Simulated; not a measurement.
# From density of states to photoemission: Bi₂Se₃ monolayer compressed by 3 %

Bi₂Se₃ monolayer compressed by 3 %, a = 4.019 Å in the plane. Calculated with the PBEsol functional (a plane-wave cutoff of 420 eV and 6 × 6 × 1 k-points). Each shell's density of states is weighted with its atomic cross section and its angular factor (unpolarised light, analyser at 90°) and broadened (Gaussian of 0.6 eV, Lorentzian of 0.2 eV growing by 0.03 eV per eV of depth). Atoms further below the surface count less.

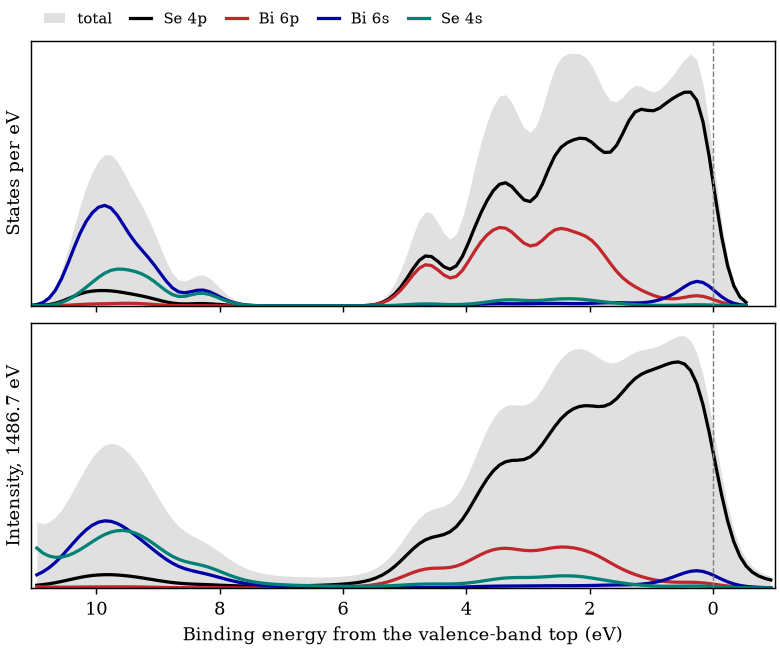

Of the filled states in the plot 19 % are Bi 6p, but they give 11 % of the intensity that these states yield at 1486.7 eV, since their cross section per electron is small. In the plot the spectrum peaks at 0.5 eV (Se 4p, 89 %), 2.2 eV (Se 4p, 76 %) and 9.8 eV (Bi 6s, 46 %). Other strong lines lie outside the plot: Se 4s at 12.1 eV and Bi 5d at 22.5 eV. Measured levels of such inner shells lie deeper. Spin–orbit coupling, left out here, splits the Bi 5d line.

Kohn–Sham levels stand in for ionisation energies here, which is an approximation. Spin–orbit coupling is left out. It splits the 6p states of Bi by over 1 eV, so the real states there look different.

Cost of the run (SCF, states at listed k-points and DOS, PBEsol, Bi2Se3, 5 atoms, k-mesh 6×6×1, cutoff 420 eV): 7.6 s of wall time on 4 threads of Arm Neoverse V2, shared host.
